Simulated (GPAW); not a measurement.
Computed O K edges (GPAW, PBE, full core hole (charged cell), supercells with 5.1 to 7.2 Å between holes, Gaussian full width 0.9 eV up to 4 eV, rising linearly to 3.5 eV at 25 eV, without spin-orbit coupling) of these absorbers are given in random order:
A. ZrO2 (P4_2/nmc): 2 Zr at 2.08 Å and 2 Zr at 2.37 Å (distorted tetrahedral, site symmetry 2mm)
B. HfO2 (Fm-3m): 4 Hf at 2.21 Å (tetrahedral, site symmetry -43m)
C. KTaO3 (Pm-3m): 2 Ta at 1.99 Å (linear, site symmetry 4/mmm)

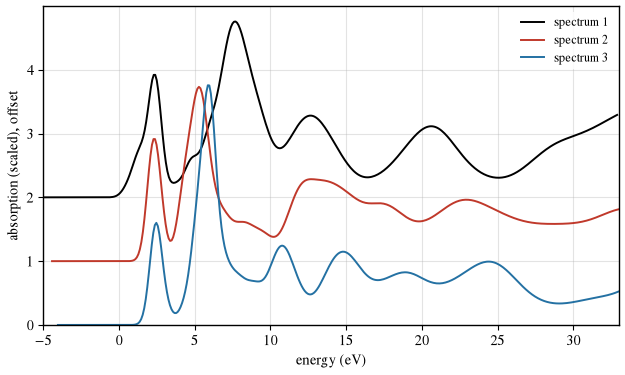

Energy from 529.2 eV of photon energy (total-energy differences plus the lowest empty eigenvalue of the charged cell, less 8.9 eV, the free-atom term for the hole's spin); mean of 1 over the first 20 eV. Such values are good to a few eV.

Question: Which spectrum belongs to which crystal?

Spectrum 1 is C (rising edge 530.3 eV, maxima 2.4 eV (1.92) and 7.7 eV (2.76) above its zero). Spectrum 2 is A (rising edge 530.9 eV, maxima 0.7 eV (1.91) and 3.7 eV (2.73) above its zero). Spectrum 3 is B (rising edge 531.2 eV, maxima 0.5 eV (1.60) and 3.9 eV (3.76) above its zero). After the best relative shift (up to 4 eV allowed) the most alike pair, HfO2 (Fm-3m) and ZrO2 (P4_2/nmc), differs by 33 % r.m.s., the least alike, KTaO3 (Pm-3m) and ZrO2 (P4_2/nmc), by 59 %. Between 0 and 20 eV on the axis shown, these two part most near 7.8 eV, where KTaO3 (Pm-3m) is higher by 2.1. The rising edges span 0.9 eV, lowest for KTaO3 (Pm-3m).

 Lifetime broadening is put in by hand, and intensities beyond about 20 eV depend on it. Meshes are coarse enough for small ripples in ZrO2 (P4_2/nmc), HfO2 (Fm-3m) and KTaO3 (Pm-3m). Some cells keep the holes under 6.5 Å apart, so shapes are probably not fully converged. The structures are entries of the Crystallography Open Database, used as given.

Measured cost of this study's runs, whether or not they are used above (GPAW, PBE, cutoff 500 eV), on shared hosts:

| run | formula | atoms | k-mesh | spectrum's k-mesh | empty bands | core hole | hardware | runs | wall time |
| --- | --- | --- | --- | --- | --- | --- | --- | --- | --- |
| SCF | KTaO3 | 5 | 6×6×6 | – | – | – | 4 MPI ranks of Arm Neoverse V1 | 1 | 11 s |
| SCF | KTaO3 | 20 | 3×3×3 | – | – | – | 4 MPI ranks of Arm Neoverse V1 | 1 | 48 s |
| core-level spectrum | KTaO3 | 20 | 3×3×3 | 4×4×4 | 174 | FCH | 4 MPI ranks of Arm Neoverse V1 | 1 | 3.9 min |
| SCF | HfO2 | 3 | 8×8×8 | – | – | – | 4 MPI ranks of Arm Neoverse V1 | 1 | 5.7 s |
| SCF | HfO2 | 24 | 3×3×3 | – | – | – | 4 MPI ranks of Arm Neoverse V1 | 1 | 2.1 min |
| core-level spectrum | HfO2 | 24 | 3×3×3 | 4×4×4 | 202 | FCH | 4 MPI ranks of Arm Neoverse V1 | 1 | 9.4 min |
| SCF | HfO2 | 12 | 4×4×4 | – | – | – | 4 MPI ranks of Arm Neoverse V1 | 1 | 44 s |
| SCF | ZrO2 | 6 | 7×7×5 | – | – | – | 4 MPI ranks of Arm Neoverse N1 | 1 | 27 s |
| SCF | ZrO2 | 12 | 4×4×4 | – | – | – | 4 MPI ranks of Arm Neoverse N1 | 5 | 78 to 100 s each |
| core-level spectrum | ZrO2 | 12 | 4×4×4 | 5×5×5 | 103 | FCH | 4 MPI ranks of Arm Neoverse N1 | 1 | 4.6 min |

[Hosts, paths, dates, database ids (printed as entryN), source tags and the programs' standing remarks are cut or masked in the printed files.]
